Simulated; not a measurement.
# ⁸⁷Rb MAS NMR of RbBC₄N₄ at two fields

RbBC₄N₄ in the tetragonal space group I4₁/a. The field gradients at the nuclei come from a PBE calculation by the program. ⁸⁷Rb has spin 3/2. Drawn is its central transition under fast spinning, to second order in the quadrupolar coupling, with 1.5 ppm of broadening; dotted lines mark the isotropic shift.

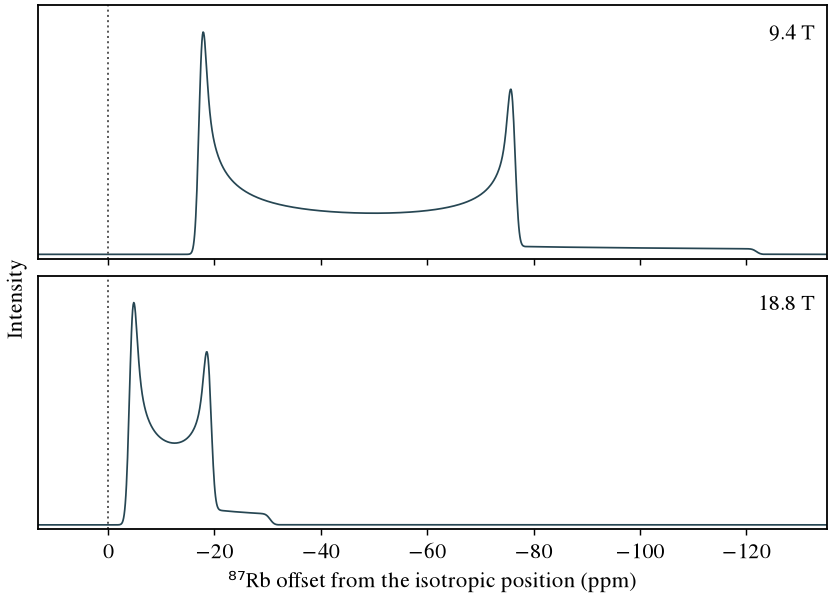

| site | neighbours | atoms in the computed cell | C_Q (MHz) | η |
| --- | --- | --- | --- | --- |
| Rb | eight N at 3.05 to 3.22 Å | 2 | 5.80 | 0.00 |

One site gives one such line: its steps and horns come from crystallites in all orientations, not from several sites. The second-order effect pulls the line to the right of its isotropic position, the centre of gravity of Rb by 48.8 ppm at 9.4 T and by 12.2 ppm at 18.8 T. In ppm it falls with the square of the field, so the width shrinks by the same factor, 4.0.

Run time: 2 s on 8 threads of Arm Neoverse V2, shared host (SCF and fields at the nuclei, PBE, RbBC4N4, 20 atoms, k-mesh 4×4×4, cutoff 420 eV).
